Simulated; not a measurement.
# BiPO4 (P2_1/m): converging the G0W0 gap

How do accuracy and time trade against each other in G0W0 on BiPO4 (P2_1/m)?

Calculated with an electronic-structure code; G0W0 on r2SCAN, plane waves, PAW; PAW set soft_1.

## (1) The starting structure

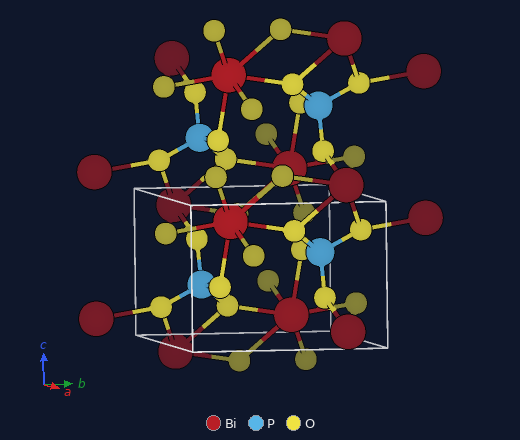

The starting structure, seen slightly off an axis (bismuth red, phosphorus blue, oxygen yellow). 1×1×2 cells are drawn. Some periodic images of atoms are drawn too.

Geometry: measured cell, ions relaxed with r2SCAN. The runs that relaxed it are not among those shown. Spin-orbit coupling is left out unless a step names it.

## (2) 145 empty bands, screening to 54 eV

Now the one-shot GW correction: screening in the RPA, then the self-energy of the levels asked for. This step takes PAW set soft_1 files.

Contents of input.yaml:

```yaml
crystal:
  lattice:
    - [4.709, 0.0, 0.0]
    - [0.0, 7.073, 0.0]
    - [-0.5294454425, 0.0, 4.8421409029]
  atoms:
    - { symbol: Bi, position: [0.1649166619, 0.75, 0.1375081822] }
    - { symbol: Bi, position: [0.8350833381, 0.25, 0.8624918178] }
    - { symbol: P, position: [0.3079813141, 0.25, 0.3742077107] }
    - { symbol: P, position: [0.6920186859, 0.75, 0.6257922893] }
    - { symbol: O, position: [0.2369304934, 0.25, 0.6770108465] }
    - { symbol: O, position: [0.7630695066, 0.75, 0.3229891535] }
    - { symbol: O, position: [0.365178234, 0.75, 0.6061505741] }
    - { symbol: O, position: [0.634821766, 0.25, 0.3938494259] }
    - { symbol: O, position: [0.1753072584, 0.4203437256, 0.2096047843] }
    - { symbol: O, position: [0.8246927416, 0.9203437256, 0.7903952157] }
    - { symbol: O, position: [0.8246927416, 0.5796562744, 0.7903952157] }
    - { symbol: O, position: [0.1753072584, 0.0796562744, 0.2096047843] }
kpoints:
  mp_grid: { grid: [4, 2, 4] }
hamiltonian:
  xc: r2scan
  pseudopotentials: { kind: paw, paw: { folder: soft_1 } }
scf:
  occupations: { method: fixed }
gw:
  n_empty_bands: 145
  ecut_chi: 54
  qp_bands: [v4, c4]
  qp_kpoints: band_edges
  screening: { model: contour_deformation }
```

On the command line:

```sh
$ dft run input.yaml --threads 3 --pin off --max-ram 92160MiB --backend cuda --events-out ev --progress --plain --runs-dir out --devices 1 --max-vram 13GiB
```

Numbers of over 12 decimals in the logs are rounded to 6 here.

What it wrote:

```text
GPUs: using 1 of 1 available (devices: 1).
Engine: dft, x86_64-unknown-linux-gnu
Pseudopotentials: kind: paw
Pseudopotential: Bi, paw, valence charge 15, recommended cutoff 500 eV (meta_gga), soft_1/Bi.paw
Pseudopotential: P, paw, valence charge 5, recommended cutoff 500 eV (meta_gga), soft_1/P.paw
Pseudopotential: O, paw, valence charge 6, recommended cutoff 500 eV (meta_gga), soft_1/O.paw
Functional definition: r2SCAN
  parameter k0 = 0.174
  parameter k1 = 0.065
  parameter a1 = 4.9479
  exchange = r2scan_x(k0 = k0, k1 = k1, a1 = a1)
  correlation = r2scan_c
device memory: the entry about to start is reckoned to put 3.1 GiB on a device that reports 31.1 GiB free (of which the cap on the GPU budget leaves the run 13.0 GiB)
GPU FFT provider: cuFFT
GPU libraries: cuBLAS 13.8.2, cuFFT 12.4.0, cuSOLVER 12.3.4
Crystal: 12 atoms, lattice volume = 161.276 Å³
Basis set: ecut = 500 eV, 4095 PW (Γ), exchange–correlation on 144×216×144 points (64 copies of the dense FFT grid, shifted against one another)
Bands: 56, of which v1, the nominal top of the filled ones, is band 44 counted from 1 (43 counted from 0)
Symmetry: 4 space group operations
Space group: P21/m (ITA 11), of the structure as read, at distance tolerance 5.4e-5 Å
k-points: 20 of 32
Non-local potential: Bi, projectors of the file, l = 0: 2, l = 1: 2, l = 2: 2, l = 3: 1
Non-local potential: P, projectors of the file, l = 0: 2, l = 1: 2, l = 2: 1
Non-local potential: O, projectors of the file, l = 0: 2, l = 1: 2, l = 2: 1
PAW form: soft (Blöchl's): semilocal exchange-correlation on the pseudo side does not see the compensation charge
PAW frozen core: Bi, regenerated for the run's functional (the file was generated under x = pbe(κ = 0.804, μ = 0.219515), c = pbe(β = 0.066725))
PAW frozen core: P, regenerated for the run's functional (the file was generated under x = pbe(κ = 0.804, μ = 0.219515), c = pbe(β = 0.066725))
PAW frozen core: O, regenerated for the run's functional (the file was generated under x = pbe(κ = 0.804, μ = 0.219515), c = pbe(β = 0.066725))
PAW one-centre angular grid: Bi, 590 points (default); XC on 160 Gauss nodes
PAW one-centre angular grid: P, 302 points (default); XC on 160 Gauss nodes
PAW one-centre angular grid: O, 302 points (default); XC on 160 Gauss nodes
Initial density: superposition of atomic densities (chi_scale 0.1, normalization cell, long waves kept (reshape's long-wave potential 0.06 eV rms))
Initial wavefunctions: pseudopotential atomic-orbital guess
GPU buffer pool allocated for 69984 grid points (all kernels)
GPU transforms: local potential and band sums: pruned to the plane-wave sphere, on 36×54×36
Functional: x = r2scan, c = r2scan; τ floored in thin density (d = 2e-4 eV/Å³)
SCF iter   1: F=—  HF=-30899.381876 eV  |F-HF|=—  |Δ(HF+E_count)|=         —  Δρ=9.26e-2  dr2=1.23e1  dr2_τ=1.80e0  ethr=3.10e-3  ⟨swp⟩=5.0  Hψ=4442  notcnv=0  defer=161
preconditioner: auto → Resta (q_TF=auto, 2.466 Å⁻¹)  ε∞=2.9  [insulator: Δε(μ)=4.847 eV  Ē_g=19.760 eV  n_scr=36 (ndim 8)  ℏωp=27.4 eV  f_vac=0.023  ε∞_Penn≈2.9]
SCF iter   2: F=—  HF=-30897.488296 eV  |F-HF|=—  |Δ(HF+E_count)|=    1.89e0  Δρ=3.88e-2  dr2=1.18e0  dr2_τ=2.91e-1  ethr=3.10e-3  ⟨swp⟩=3.8  Hψ=2698  notcnv=0  defer=198
SCF iter   3: F=—  HF=-30897.839675 eV  |F-HF|=—  |Δ(HF+E_count)|=   3.51e-1  Δρ=1.73e-2  dr2=2.77e-1  dr2_τ=2.25e-2  ethr=1.34e-3  ⟨swp⟩=3.2  Hψ=1927  notcnv=0  defer=200
SCF iter   4: F=—  HF=-30897.928393 eV  |F-HF|=—  |Δ(HF+E_count)|=   8.87e-2  Δρ=2.33e-3  dr2=5.45e-3  dr2_τ=9.09e-4  ethr=3.15e-4  ⟨swp⟩=3.0  Hψ=1840  notcnv=0  defer=200
SCF iter   5: F=—  HF=-30897.931917 eV  |F-HF|=—  |Δ(HF+E_count)|=   3.52e-3  Δρ=7.45e-4  dr2=5.94e-4  dr2_τ=7.10e-5  ethr=6.19e-6  ⟨swp⟩=3.4  Hψ=2316  notcnv=0  defer=200
SCF iter   6: F=—  HF=-30897.932259 eV  |F-HF|=—  |Δ(HF+E_count)|=   3.42e-4  Δρ=4.56e-4  dr2=2.47e-4  dr2_τ=3.01e-5  ethr=6.75e-7  ⟨swp⟩=2.9  Hψ=1857  notcnv=0  defer=199
SCF iter   7: F=—  HF=-30897.932222 eV  |F-HF|=—  |Δ(HF+E_count)|=   3.69e-5  Δρ=7.20e-5  dr2=6.27e-6  dr2_τ=8.20e-7  ethr=2.81e-7  ⟨swp⟩=2.2  Hψ=1633  notcnv=0  defer=192
SCF iter   8: F=—  HF=-30897.932225 eV  |F-HF|=—  |Δ(HF+E_count)|=   3.35e-6  Δρ=2.07e-5  dr2=5.84e-7  dr2_τ=4.15e-8  ethr=7.12e-9  ⟨swp⟩=2.9  Hψ=1904  notcnv=0  defer=182
SCF iter   9: F=-30897.932226 eV  HF=-30897.932226 eV  |F-HF|=6.73e-8  |Δ(HF+E_count)|=   1.68e-7  Δρ=9.05e-6  dr2=9.80e-8  dr2_τ=1.07e-8  ethr=1.14e-10  ⟨swp⟩=15.8  Hψ=5780  notcnv=0
SCF 1 converged in 9 iterations: F = -30897.932226 eV  dr2 = 9.80e-8
  greatest PAW one-centre occupation: 0.991 electrons in one spin orbital (limit 2), on the Bi atom at site 1 (counted from 0), in its partial waves of l = 2
device memory: the entry about to start is reckoned to put 3.0 GiB (of the 3.3 GiB reckoned in all, the device holds 0.3 GiB already) on a device that reports 29.8 GiB free (of which the cap on the GPU budget leaves the run 12.7 GiB)
NSCF: frozen V_eff on 20 k-points, pencils in batches of 32, up to order 224
the band table was solved once the SCF had ended and its energy, with any forces and stress, was formed, with the checks that follow a solve (4966 applications of the Hamiltonian). They found nothing against the state; the energy, forces and stress were not computed again (output.eigenvalues in the input reference)
device memory: the entry about to start is reckoned to put 2.8 GiB on a device that reports 27.6 GiB free (of which the cap on the GPU budget leaves the run 13.0 GiB)
NSCF: frozen V_eff on 20 k-points
G₀W₀ screening: q 1/20
[... further progress lines ...]
device memory: the entry about to start is reckoned to put 0.8 GiB on a device that reports 27.0 GiB free (of which the cap on the GPU budget leaves the run 13.0 GiB)
NSCF: frozen V_eff on 1 k-points
device memory: the entry about to start is reckoned to put 0.8 GiB on a device that reports 27.0 GiB free (of which the cap on the GPU budget leaves the run 13.0 GiB)
NSCF: frozen V_eff on 1 k-points
SCF converged after 9 iterations
Free energy (F): -30897.932226 eV
Harris-Foulkes:  -30897.932226 eV  (|F-HF|=6.73e-8)
Internal energy: -30897.932226 eV  (E = F + TS)
E sigma→0 (E₀):  -30897.932226 eV
Fermi energy:    6.237517 eV
--- Per-component energies (eV) ---
  E_band       = -407.747259
  E_kinetic    = 2030.493375
  E_local      = -5925.343955  (includes V_loc(G=0)·N_el)
  E_nonlocal   = 1291.448198
  E_hartree    = 2169.221896
  E_xc         = -999.393643
  E_vxc        = -1252.595563  (∫ρ·V_xc dr)
  E_paw        = -23819.613859  (= ΣΔE_a)
  E_vpaw       = -969.702929  (= ΣTr[D̂ρ^β])
  E_aug_tail   = 0.002510  (compensation charges beyond the density's cutoff)
  E_vtau       = 79.506404  (kinetic-family band-sum trace: ∫τ·v_τ [+ j·A + Jᵃ·Aᵃ] dr)
  E_ewald      = -5646.060259
  E_core_change = 1.313510  (= ΣΔE_core)
  E_smearing   = -0.000000  (= −TS)
  E_closure    = 0.000000  (closes the sum)
  Σ components = -30897.932226   (vs F -30897.932226, Δ=0.00e0)
--- Band table (eV; the first three rows and the last of 20) ---
  k-point 0: bands = [... 40 lower, 5.0566, 5.0656, 5.1715, 5.5055, 11.7988, 12.2590, 12.8835, 13.0881, ... 8 higher]
  k-point 1: bands = [... 40 lower, 5.2678, 5.3094, 5.3732, 5.5077, 11.6033, 12.0429, 12.4957, 12.5515, ... 8 higher]
  k-point 2: bands = [... 40 lower, 5.5731, 5.7129, 5.8545, 5.9699, 10.7409, 11.5256, 12.2233, 12.4785, ... 8 higher]
  k-point 19: bands = [... 40 lower, 5.7435, 5.7435, 5.7878, 5.7878, 11.7381, 11.7381, 12.1166, 12.1166, ... 8 higher]
--- G₀W₀: contour deformation, 5 samples at zero and on the imaginary axis and 1 off it, 32 q-points, 145 empty bands' worth ---
  eigenvalues of the whole cell's RPA ε∞ on this k-mesh (on a slab, of 1 + 4πα/V) = 3.4027, 3.7074, 3.8305; static W/v taken at q = 0 is 0.274081
  bands read: the sum over 189 bands ends inside a degenerate multiplet in 10 slots, whose members it reads at an even weight; the widest, k=3: bands 189 to 190 (counted from 1) at 1/2 each
  gw.qp_kpoints: band_edges: 15 of 20 stored k-points solved, in 1 pass; an edge of the gap read off the rows below is read off those points alone
    valence top: of the k-points left out ik 4 came nearest to being solved in a further pass, in band 44 (counted from 1, as in the quasiparticle table): it holds the edge there only if its correction is more favourable than any solved in that band by at least 0.506 eV; those differ by 0.270 eV
    conduction bottom: of the k-points left out ik 6 came nearest to being solved in a further pass, in band 45 (counted from 1, as in the quasiparticle table): it holds the edge there only if its correction is more favourable than any solved in that band by at least 0.546 eV; those differ by 0.251 eV
    ik  band        ε_KS         Σx   Σc(E_QP)       V_xc       Z   E_QP_lin       E_QP  E_QP is
     2    41      5.5731   -26.4100     4.9599   -21.0152  0.7798     5.1358     5.1382  root
     2    42      5.7129   -26.7011     4.9381   -21.3821  0.7820     5.3303     5.3320  root
     2    43      5.8545   -25.0149     3.6110   -21.2446  0.7993     5.6950     5.6953  root
     2    44      5.9699   -24.8740     3.6239   -21.0663  0.7990     5.7857     5.7860  root
     2    45     10.7409    -9.8417    -3.2269   -14.0494  0.8463    11.7290    11.7217  root
     2    46     11.5256   -10.3864    -3.2601   -14.7899  0.8388    12.6801    12.6689  root
     2    47     12.2233   -10.6954    -3.3051   -15.1739  0.8348    13.4091    13.3966  root
     2    48     12.4785   -10.5919    -3.4317   -15.3733  0.8295    13.8470    13.8281  root
     3    41      5.1932   -25.8436     4.9313   -20.4218  0.7777     4.6995     4.7027  root
     3    42      5.1932   -25.8436     4.9313   -20.4218  0.7777     4.6995     4.7027  root
     3    43      5.4634   -25.6690     4.2090   -21.1860  0.7908     5.1885     5.1894  root
     3    44      5.4634   -25.6690     4.2090   -21.1860  0.7908     5.1885     5.1894  root
     3    45     12.0434   -10.1382    -3.3637   -14.7339  0.8365    13.2892    13.2754  root
     3    46     12.0434   -10.1382    -3.3637   -14.7339  0.8365    13.2892    13.2754  root
     3    47     12.2998   -11.6450    -3.3362   -16.3062  0.8320    13.6413    13.6248  root
     3    48     12.2998   -11.6450    -3.3362   -16.3062  0.8320    13.6413    13.6248  root
     5    41      5.6051   -26.4316     4.8848   -21.1561  0.7818     5.2126     5.2145  root
     5    42      5.6051   -26.4316     4.8848   -21.1561  0.7818     5.2126     5.2145  root
     5    43      6.2375   -25.0519     3.5265   -21.3904  0.8024     6.1023     6.1025  root
     5    44      6.2375   -25.0519     3.5265   -21.3904  0.8024     6.1023     6.1025  root
     5    45     11.2539   -10.8570    -3.1917   -15.1699  0.8401    12.3852    12.3751  root
     5    46     11.2539   -10.8570    -3.1917   -15.1699  0.8401    12.3852    12.3751  root
     5    47     12.0793   -10.3299    -3.4272   -14.9708  0.8379    13.3062    13.2929  root
     5    48     12.0793   -10.3299    -3.4272   -14.9708  0.8379    13.3062    13.2929  root
[...]
19    41      5.7435   -26.4408     4.8432   -21.2144  0.7822     5.3585     5.3602  root
    19    42      5.7435   -26.4408     4.8432   -21.2144  0.7822     5.3585     5.3602  root
    19    43      5.7878   -25.2093     3.7866   -21.2057  0.7978     5.5703     5.5708  root
    19    44      5.7878   -25.2093     3.7866   -21.2057  0.7978     5.5703     5.5708  root
    19    45     11.7381   -10.7503    -3.2383   -15.1724  0.8366    12.9341    12.9219  root
    19    46     11.7381   -10.7503    -3.2383   -15.1724  0.8366    12.9341    12.9219  root
    19    47     12.1166   -11.2791    -3.3044   -15.8897  0.8319    13.4391    13.4228  root
    19    48     12.1166   -11.2791    -3.3044   -15.8897  0.8319    13.4391    13.4228  root
```

Wall time 35 s (1 × NVIDIA H100 80GB HBM3 (shared by 6 runs) with 3 threads of AMD EPYC 7R13 (Zen 3), shared host); peak memory 1.6 GiB; 52 s of CPU time.

Reading the cycles: dr2 is the Hartree energy of the density residual (eV), the measure of convergence; HF is the Harris–Foulkes estimate of the energy, which meets the free energy F at convergence.

This step gave:

```yaml
bands_summed: 189
rpa_eps_infinity_on_this_mesh_eigenvalues: 3.403, 3.707, 3.830
plane_waves_in_the_screening_matrix: 135
q_points_in_the_mesh: 32
g0w0_gap_on_the_mesh: 5.619 eV
k_of_the_valence_top: 0, -0.5, -0.5
k_of_the_conduction_bottom: 0, 0, -0.5
starting_gap_on_the_mesh: 4.503 eV
z_at_the_valence_top: 0.8024
z_at_the_conduction_bottom: 0.8463
least_direct_g0w0_gap_on_the_computed_points: 5.936 eV
```

The gap on the mesh goes from 4.50 eV to 5.62 eV, a correction of +1.12 eV. Between the two edge states, bare exchange in place of the xc potential would open the gap by 7.87 eV, and correlation takes back 6.75 eV.

## (3) 411 empty bands, screening to 108 eV

Bands and screening cutoff are moved together, since each hides the error of the other.

Edit input.yaml of step 2 so:

```diff
@@ -26,4 +26,4 @@
 gw:
-  n_empty_bands: 145
-  ecut_chi: 54
+  n_empty_bands: 411
+  ecut_chi: 108
   qp_bands: [v4, c4]
```

What it wrote:

```text
GPUs: using 1 of 1 available (devices: 1).
[...]
GPU FFT provider: cuFFT
GPU libraries: cuBLAS 13.8.2, cuFFT 12.4.0, cuSOLVER 12.3.4
Crystal: 12 atoms, lattice volume = 161.276 Å³
Basis set: ecut = 500 eV, 4095 PW (Γ), exchange–correlation on 144×216×144 points (64 copies of the dense FFT grid, shifted against one another)
Bands: 56, of which v1, the nominal top of the filled ones, is band 44 counted from 1 (43 counted from 0)
Symmetry: 4 space group operations
[...]
k-points: 20 of 32
[...]
GPU buffer pool allocated for 69984 grid points (all kernels)
[...]
SCF iter   1: F=—  HF=-30899.381876 eV  |F-HF|=—  |Δ(HF+E_count)|=         —  Δρ=9.26e-2  dr2=1.23e1  dr2_τ=1.80e0  ethr=3.10e-3  ⟨swp⟩=5.0  Hψ=4442  notcnv=0  defer=161
[...]
SCF iter   9: F=-30897.932226 eV  HF=-30897.932226 eV  |F-HF|=6.73e-8  |Δ(HF+E_count)|=   1.68e-7  Δρ=9.05e-6  dr2=9.80e-8  dr2_τ=1.07e-8  ethr=1.14e-10  ⟨swp⟩=15.8  Hψ=5780  notcnv=0
SCF 1 converged in 9 iterations: F = -30897.932226 eV  dr2 = 9.80e-8
[...]
NSCF: frozen V_eff on 20 k-points, pencils in batches of 32, up to order 224
[...]
NSCF: frozen V_eff on 20 k-points
G₀W₀ screening: q 1/20
[... further progress lines ...]
[...]
SCF converged after 9 iterations
Free energy (F): -30897.932226 eV
[...]
Internal energy: -30897.932226 eV  (E = F + TS)
E sigma→0 (E₀):  -30897.932226 eV
Fermi energy:    6.237517 eV
[...]
--- Band table (eV; the first three rows and the last of 20) ---
  k-point 0: bands = [... 40 lower, 5.0566, 5.0656, 5.1715, 5.5055, 11.7988, 12.2590, 12.8835, 13.0881, ... 8 higher]
  k-point 1: bands = [... 40 lower, 5.2678, 5.3094, 5.3732, 5.5077, 11.6033, 12.0429, 12.4957, 12.5515, ... 8 higher]
  k-point 2: bands = [... 40 lower, 5.5731, 5.7129, 5.8545, 5.9699, 10.7409, 11.5256, 12.2233, 12.4785, ... 8 higher]
  k-point 19: bands = [... 40 lower, 5.7435, 5.7435, 5.7878, 5.7878, 11.7381, 11.7381, 12.1166, 12.1166, ... 8 higher]
[...]
2    41      5.5731   -26.4100     4.7572   -21.0152  0.7731     4.9303     4.9354  root
     2    42      5.7129   -26.7011     4.7272   -21.3821  0.7750     5.1170     5.1212  root
     2    43      5.8545   -25.0149     3.3149   -21.2446  0.7916     5.3971     5.3991  root
     2    44      5.9699   -24.8740     3.3326   -21.0663  0.7913     5.4925     5.4947  root
     2    45     10.7409    -9.8417    -3.5005   -14.0494  0.8426    11.4517    11.4481  root
     2    46     11.5256   -10.3864    -3.5709   -14.7899  0.8349    12.3638    12.3581  root
     2    47     12.2233   -10.6954    -3.5993   -15.1739  0.8301    13.1091    13.1024  root
     2    48     12.4785   -10.5919    -3.8057   -15.3733  0.8254    13.4635    13.4542  root
[...]
19    45     11.7381   -10.7503    -3.5419   -15.1724  0.8322    12.6247    12.6183  root
    19    46     11.7381   -10.7503    -3.5419   -15.1724  0.8322    12.6247    12.6183  root
    19    47     12.1166   -11.2791    -3.6420   -15.8897  0.8273    13.0937    13.0852  root
    19    48     12.1166   -11.2791    -3.6420   -15.8897  0.8273    13.0937    13.0852  root
```

Wall time 75 s (1 × NVIDIA H100 80GB HBM3 (shared by 6 runs) with 3 threads); peak memory 2.4 GiB; 2.1 min of CPU time.

Numbers from this step:

```yaml
bands_summed: 455
rpa_eps_infinity_on_this_mesh_eigenvalues: 3.385, 3.682, 3.797
plane_waves_in_the_screening_matrix: 405
q_points_in_the_mesh: 32
g0w0_gap_on_the_mesh: 5.648 eV
k_of_the_valence_top: 0, -0.5, -0.5
k_of_the_conduction_bottom: 0, 0, -0.5
starting_gap_on_the_mesh: 4.503 eV
z_at_the_valence_top: 0.7946
z_at_the_conduction_bottom: 0.8426
least_direct_g0w0_gap_on_the_computed_points: 5.953 eV
```

Against the run with 4×2×4 mesh, 145 empty bands, screening to 54 eV, PAW set soft_1 files, the gap moves by +0.03 eV.

## (4) 884 empty bands, screening to 180 eV

Edit input.yaml of step 3 so:

```diff
@@ -26,4 +26,4 @@
 gw:
-  n_empty_bands: 411
-  ecut_chi: 108
+  n_empty_bands: 884
+  ecut_chi: 180.0
   qp_bands: [v4, c4]
```

What it wrote:

```text
GPUs: using 1 of 1 available (devices: 1).
[...]
GPU FFT provider: cuFFT
GPU libraries: cuBLAS 13.8.2, cuFFT 12.4.0, cuSOLVER 12.3.4
Crystal: 12 atoms, lattice volume = 161.276 Å³
Basis set: ecut = 500 eV, 4095 PW (Γ), exchange–correlation on 144×216×144 points (64 copies of the dense FFT grid, shifted against one another)
Bands: 56, of which v1, the nominal top of the filled ones, is band 44 counted from 1 (43 counted from 0)
[...]
2    48     12.4785   -10.5919    -3.9790   -15.3733  0.8244    13.2869    13.2809  root
[...]
19    45     11.7381   -10.7503    -3.6932   -15.1724  0.8310    12.4713    12.4670  root
    19    46     11.7381   -10.7503    -3.6932   -15.1724  0.8310    12.4713    12.4670  root
    19    47     12.1166   -11.2791    -3.8121   -15.8897  0.8260    12.9208    12.9152  root
    19    48     12.1166   -11.2791    -3.8121   -15.8897  0.8260    12.9208    12.9152  root
[key lines of the parts left out:]
SCF converged after 9 iterations
Free energy (F): -30897.932226 eV
Fermi energy:    6.237517 eV
```

Wall time 2 min (1 × NVIDIA H100 80GB HBM3 (shared by 6 runs) with 3 threads); peak memory 4.6 GiB; 3.5 min of CPU time.

Numbers from this step:

```
bands summed                                 : 928
RPA ε∞ on this mesh (eigenvalues)            : 3.358, 3.647, 3.770
plane waves in the screening matrix          : 883
G0W0 gap on the mesh                         : 5.824 eV
k of the valence top                         : 0, -0.5, -0.5
k of the conduction bottom                   : 0, 0, -0.5
starting gap on the mesh                     : 4.503 eV
least direct G0W0 gap on the computed points : 6.112 eV
```

Against the run with 4×2×4 mesh, 411 empty bands, screening to 108 eV, PAW set soft_1 files, the gap moves by +0.18 eV.

(Continued in part 2 of 2.)

[Paths, hosts, dates, memory and timing lines, banners, echoed tables and standing remarks are left out of the program output.]

[Logs are printed without paths, hosts, clocks, repeated set-up lines and the standing remarks that a program may print on its own settings, such as how far it seeks lower states.]

[Runs of the session that timed out or met a known fault of the program may be left out.]

[Cells called generated may have been cut or substituted from an entry of the Crystallography Open Database or the Materials Project.]

[Hosts, paths, dates, database ids (printed as entryN), source tags and the programs' standing remarks are cut or masked in the printed files.]
